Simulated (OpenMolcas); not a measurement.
# H2 (SMILES [H][H]): levels of theory compared

We compute a comparison of 6 runs (HF/cc-pV(T+d)Z, B97-2/pcseg-1, BLYP/def2-SVP, MP2/6-31+G*, SOS-MP2/6-311G**, CCSD(T)/6-31G) of H2. 

The calculation is run with OpenMolcas 26.06.

8 further runs of the same task are left out: 3 that didn't finish, 5 set aside as unsound or not needed.

**Experimental background.**

H₂ is two protons held by a single σ bond made of one electron pair, and its light nuclei make zero-point motion and isotopic mass matter in almost every measured energy. Coulomb explosion imaging of a supersonic jet gives an equilibrium distance of 1.34 a.u., from a Morse fit to the measured potential [9]. This is unusually short against the accepted value of about 1.4 a.u. and is a poor test of a calculated bond length.

The strength of the bond has been measured very precisely in D₂. Laser spectroscopy of a supersonic beam gives an adiabatic ionization energy of 124745.39374 ± 0.00003 cm⁻¹ between rovibrational ground levels, and a thermochemical cycle then gives D₀ = 36748.36228 ± 0.00003 cm⁻¹ for the centroid of the N = 0 level [5]. The static well depth of D₂ is greater than D₀ by the zero-point energy, roughly 0.19 eV. The static adiabatic ionization energy lies above the measured one by roughly 0.09 eV, because the ion is more weakly bound and has less zero-point energy.

Rotation of H₂ appears in the Raman spectrum of para-enriched gas at about 3 bar and room temperature, with lines at 355 (J = 0→2), 586 (1→3), 812 (2→4) and 1032 cm⁻¹ (3→5) [6]. High in the ground-state well, the v = 11 levels of H₂ with J = 1, 3, 4 and 5 lie at 32937.7554 ± 0.0016, 33186.4791 ± 0.0016, 33380.1025 ± 0.0033 and 33615.5371 ± 0.0018 cm⁻¹ above v = 0, J = 0; they were extracted from two-photon EF–X transitions using known EF level energies [7]. They test the anharmonic part of the potential, not a harmonic frequency.

Electronic excitation weakens the bond. In VUV absorption of D₂, the B state has its v = 0 and v = 1 levels (J = 0) at 90633.47 and 91575.79 cm⁻¹ above the ground level, each ± 0.03 cm⁻¹ [4], a much smaller vibrational spacing than in the ground state. The C ¹Πᵤ⁻ level with v = 0, J = 1 lies at 99424.672 ± 0.006 cm⁻¹, an earlier laser value quoted in [4]. The Q(1) line of the D–X (0,0) band of D₂ is at 113162.66 ± 0.06 cm⁻¹ [8].

Electron energy loss shows broader envelopes. Fits averaged over beam energies of 14–25 keV put the main excitation peak at 12.67 ± 0.02 eV in H₂ and 12.80 ± 0.04 eV in D₂, for gas at about 30 K [2]. A fit with three excitation peaks at 18.6 keV, on gas with 96 % D₂, gives 11.793 ± 0.020, 12.730 ± 0.005 and 14.875 ± 0.011 eV [3]. The two D₂ values near 12.8 eV are not the same quantity: the first is the only excitation peak in its fit, the second is one of three.

The closed shell interacts only weakly with rare gases. At room temperature, the second virial coefficient of the deuteron shielding of dilute D₂, after subtraction of an estimated bulk susceptibility term, is −0.55 ± 0.20 in He, 0.27 ± 0.09 in Ne and −3.78 ± 0.62 ppm mL/mol in Ar [1]. The Ne value is a small difference of two large terms and is opposite in sign to the calculated −0.38 ppm mL/mol, so its sign is not secure.

Sources

[1] "Weak intermolecular interactions in gas-phase NMR" (2011, arXiv:1107.5261)
[2] "Electron scattering on hydrogen and deuterium molecules at 14-25 keV by the "Troitsk nu-mass" experiment" (2016, arXiv:1603.04243)
[3] "Precision measurement of the electron energy-loss function in tritium and deuterium gas for the KATRIN experiment" (2021, arXiv:2105.06930)
[4] "VUV Fourier-transform absorption study of the Lyman and Werner bands in D2" (2012, arXiv:1204.3024)
[5] "Improved Ionization and Dissociation Energies of the Deuterium Molecule" (2022, arXiv:2202.00532)
[6] "Reconversion of Parahydrogen Gas in Surfactant-Coated Glass NMR Tubes" (2023, doi:10.3390/molecules28052329)
[7] "Precision measurements and test of molecular theory in highly excited vibrational states of H2 (v = 11)" (2016, doi:10.1007/s00340-016-6570-1)
[8] "VUV Spectroscopic Study of the D^1\Pi State of Molecular Deuterium" (2013, arXiv:1301.0415)
[9] "Determination of the He-He, Ne-Ne, Ar-Ar, and H$_{2}$ interaction potential by wave function imaging" (2018, arXiv:1802.02787)

The runs below aren't set against these values.

### 1 The molecule

The species is H2 (2 atoms), meant as a singlet with charge 0. As SMILES, `[H][H]`. The shape is that of a PBE0-D4/def2-TZVP optimisation.

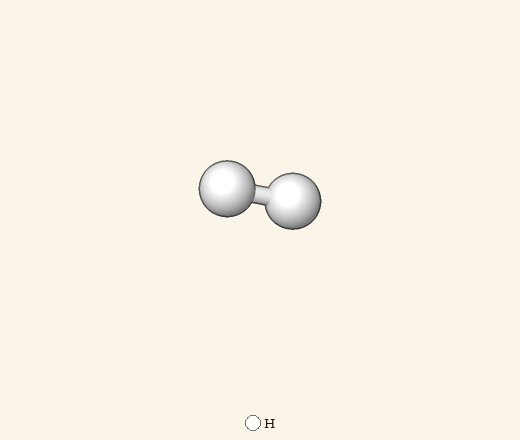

The structure, seen from a chosen angle (hydrogen white).

### 2 The energy at HF/cc-pV(T+d)Z (Cholesky decomposition) (run 1)

File calc.input:

```
* H2 Hartree-Fock

&gateway
  baslib = $CurrDir
  coord
  2
  angstrom
  H        0.319300      -0.099200       0.165500
  H       -0.319300       0.099200      -0.165500
  basis = cc-pVTpdZ
  group = Full

&seward
  high

&scf
  prorbitals = 1 1
```

The basis set cc-pV(T+d)Z is read from a file made from the Basis Set Exchange's data (not shown).

Run with:

```console
$ export MOLCAS_MEM=1860
$ pymolcas calc.input > calc.log
```

Output:

```text
--- Start Module: gateway ---
[...]
--- Stop Module: gateway /rc=_RC_ALL_IS_WELL_ ---
--- Start Module: seward ---
[...]
      Basis functions           14   14
--- Stop Module: seward /rc=_RC_ALL_IS_WELL_ ---
[...]
--- Start Module: scf ---
[...]
       Convergence after   7 Iterations
[...]
::    Total SCF energy                                 -1.1328936204
[...]
      Total spin, S                                     0.0000000000
[...]
      Total electronic charge=    2.000000
      Total            charge=   -0.000000
[...]
      Dipole Moment (debye):
      Origin of the operator (angstrom)=    0.0000    0.0000    0.0000
                   X=  0.0000E+00               Y=  0.0000E+00               Z=  0.0000E+00           Total=  0.0000E+00
      Quadrupole Moment (debye*angstrom):
[...]
--- Stop Module: scf /rc=_RC_ALL_IS_WELL_ ---
[...]
```

Run time: 4.5 s. Hardware: 1 thread of Intel Xeon Platinum 8488C (Sapphire Rapids), shared host; peak memory 0.15 GiB.

### 3 Energy and one-electron properties at B97-2/pcseg-1 (RICD fitting) (run 2)

File calc.input:

```
>>> EXPORT MOLCAS_PRINT=2

&GATEWAY
  BasLib = $CurrDir
  BasisSet
  H.pcseg-1....
  H1 0.319300 -0.099200 0.165500 angstrom
  H2 -0.319300 0.099200 -0.165500 angstrom
  End of Basis
  RICD
  aCD

&SEWARD

&SCF
  KSDFT = HYB_GGA_XC_B97_2
  PrOrbitals = 1 2

&LOCALISATION
  Boys
```

The basis set pcseg-1 is read from a file made from the Basis Set Exchange's data (not shown).

Run with:

```console
$ export MOLCAS_MEM=1860
$ pymolcas calc.input > calc.log
```

Output:

```text
--- Start Module: gateway ---
[...]
--- Stop Module: gateway /rc=_RC_ALL_IS_WELL_ ---
[...]
      Basis functions           10
[...]
--- Start Module: scf ---
[...]
       Convergence after   5 Iterations
[...]
::    Total KS-DFT energy                              -1.1733141182
[...]
      Total spin, S                                     0.0000000000
[...]
      Total electronic charge=    2.000000
      Total            charge=   -0.000000
[...]
      Dipole Moment (debye):
      Origin of the operator (angstrom)=    0.0000    0.0000    0.0000
                   X=  9.1359E-15               Y= -2.8088E-15               Z=  5.2847E-15           Total=  1.0922E-14
      Quadrupole Moment (debye*angstrom):
[...]
--- Stop Module: scf /rc=_RC_ALL_IS_WELL_ ---
[...]
--- Start Module: localisation ---
[...]
--- Stop Module: localisation /rc=_RC_ALL_IS_WELL_ ---
[...]
```

It took 5.7 s on 1 thread of Intel Xeon Platinum 8488C (Sapphire Rapids), shared host; peak memory 0.15 GiB.

Atomic charges (e):

| atom | Mulliken |
| --- | --- |
| H1 | +0.000 |
| H2 | -0.000 |

Run 3 isn't shown in full; the table further down has it.

### 4 A single-point energy at MP2/6-31+G(d) (spherical functions) (run 4)

File test.inp:

```
* H2 MP2
&GATEWAY
BasLib
$CurrDir
Coord
2
bohr
H      0.60338955    -0.18746083     0.31274967
H     -0.60338955     0.18746083    -0.31274967
Basis
6-31pGs
Group
NoSym
&SEWARD
&SCF
Thresholds
1e-10 1e-07 1e-07 1e-05
PrOrbitals
1 2
&MBPT2
Frozen
0
```

The basis set 6-31+G* is read from a file made from the Basis Set Exchange's data (not shown).

Run with:

```console
$ export MOLCAS_MEM=1860
$ pymolcas test.inp > test.log
```

Output:

```text
--- Start Module: gateway ---
[...]
--- Stop Module: gateway /rc=_RC_ALL_IS_WELL_ ---
[...]
      Basis functions            4
[...]
--- Start Module: scf ---
[...]
       Convergence after   5 Iterations
[...]
::    Total SCF energy                                 -1.1266418304
[...]
      Total spin, S                                     0.0000000000
[...]
      Total electronic charge=    2.000000
      Total            charge=    0.000000
[...]
      Dipole Moment (debye):
      Origin of the operator (angstrom)=    0.0000    0.0000    0.0000
                   X= -3.5274E-17               Y=  2.6455E-17               Z= -1.0582E-16           Total=  1.1464E-16
      Quadrupole Moment (debye*angstrom):
[...]
--- Stop Module: scf /rc=_RC_ALL_IS_WELL_ ---
[...]
--- Start Module: mbpt2 ---
[...]
WARNING!
Default frozen orbitals as non valence orbitals is overwritten by user input.
Default values:   0
[...]
       Reference weight ( Cref**2 )         =        0.99333
::    Total MBPT2 energy                               -1.1440897592
[...]
      Total MBPT2 calculations                           0.06      0.11
--- Stop Module: mbpt2 /rc=_RC_ALL_IS_WELL_ ---
[...]
```

It took 4.5 s on 1 thread of Intel Xeon Platinum 8488C (Sapphire Rapids), shared host; peak memory 0.37 GiB.

Run 5 isn't shown in full; the table further down has it.

### 5 A single-point energy at CCSD(T)/6-31G (run 6)

File mol.xyz:

```xyz
2

H      0.319300    -0.099200     0.165500
H     -0.319300     0.099200    -0.165500
```

File mol.input:

```
* H2 CCSD(T)

&GATEWAY
 BasLib = $CurrDir
 Coord = mol.xyz
 Basis = 6-31G
 Group = NoSym

&SEWARD

&SCF
 Thresholds = 1e-10 1e-07 1e-07 1e-05
 PrOrbitals = 1 1

&RASSCF
 FileOrb = $Project.ScfOrb
 Spin = 1
 Nactel = 0 0 0
 Inactive = 1
 Ras2 = 0
 OutOrbitals = Canonical
 OrbListing = Nothing

&MOTRA
 JobIph
 Frozen = 0

&CCSDT
 CCT
 Triples = 2
 Iterations = 80
 Accuracy = 1e-08
 Extrapolation = 5 4
```

The basis set 6-31G is read from a file made from the Basis Set Exchange's data (not shown).

Run with:

```console
$ export MOLCAS_MEM=1860
$ pymolcas mol.input > mol.log
```

Output:

```text
--- Start Module: gateway ---
[...]
--- Stop Module: gateway /rc=_RC_ALL_IS_WELL_ ---
[...]
      Basis functions            4
[...]
       Convergence after   5 Iterations
[...]
::    Total SCF energy                                 -1.1266418303
[...]
      Total spin, S                                     0.0000000000
[...]
      Number of active orbitals                  0
[...]
      Spin quantum number                      0.0
[...]
      Active orbitals                            0
[...]
      Number of CSFs                             1
[...]
      Number of root(s) required                 1
[...]
      Convergence after  4 iterations
[...]
      Natural orbitals and occupation numbers for root  1
      ************************************************************************************************************************
      *                                                    Final results                                                     *
      ************************************************************************************************************************
[...]
::    RASSCF root number  1 Total energy:     -1.12664183
[...]
      Total electronic charge=    2.000000
      Total            charge=   -0.000000
[...]
      Dipole Moment (debye):
      Origin of the operator (angstrom)=    0.0000    0.0000    0.0000
                   X=  3.8801E-16               Y= -1.1464E-16               Z=  1.5873E-16           Total=  4.3462E-16
      Quadrupole Moment (debye*angstrom):
[...]
--- Start Module: motra ---
[...]
--- Stop Module: motra /rc=_RC_ALL_IS_WELL_ ---
--- Start Module: ccsdt ---
[...]
      Convergence after                     9  Iterations
      Total energy (diff) :      -1.15169784      -0.00000001
[...]
 METHOD                       : CCSD+T(CCSD)+<T3(1)WT1> = CCSD(T)
[...]
       CCSD     =        -1.1516978448931
[...]
```

Wall time 6.6 s (1 thread of Intel Xeon Platinum 8488C (Sapphire Rapids), shared host); peak memory 0.37 GiB.

### 6 Overview of the runs

| run | level | integral approximation | symmetry | energy (Eh) | HOMO energy (eV) | LUMO energy (eV) | HOMO–LUMO gap (eV) | wall time |
| --- | --- | --- | --- | --- | --- | --- | --- | --- |
| 1 | HF/cc-pV(T+d)Z (Cholesky decomposition) | CD high | Full | -1.132894 | -16.13 | 4.53 | 20.66 | 4.5 s |
| 2 | B97-2/pcseg-1 (RICD fitting) | RICD aCD | none | -1.173314 | -11.71 | 2.02 | 13.73 | 5.7 s |
| 3 | BLYP/def2-SVP | none | none | -1.162101 | -10.20 | 1.43 | 11.63 | 6.6 s |
| 4 | MP2/6-31+G* (spherical functions) | none | none | -1.144090 | -16.16 | 6.44 | 22.61 | 4.5 s |
| 5 | SOS-MP2/6-311G** (Cholesky decomposition) | CD high | none | -1.168103 | -16.13 | 4.50 | 20.64 | 4.2 s |
| 6 | CCSD(T)/6-31G | none | none | -1.151698 | -16.16 | 6.44 | 22.61 | 6.6 s |

### 7 Results

| quantity | value |
| --- | --- |
| run 6: total energy | -1.15170 Eh |
| run 6: dipole moment (mean-field density) | 0.00 D |
| run 6: HOMO energy (Hartree–Fock orbitals) | -16.16 eV |
| run 6: LUMO energy (Hartree–Fock orbitals) | 6.44 eV |
| run 6: HOMO–LUMO gap (Hartree–Fock orbitals) | 22.61 eV |
| run 6: correlation energy | -25.1 mEh |
| run 6: (T) correction | 0.00 mEh |

**Reading.** Over runs 1, 2, 3 the HOMO–LUMO gap runs from 11.63 eV (BLYP/def2-SVP) to 20.66 eV (HF/cc-pV(T+d)Z). The two ends differ in method and basis. Totals of different functionals can't be ranked against each other. All runs together took 32 s, the longest 6.6 s.
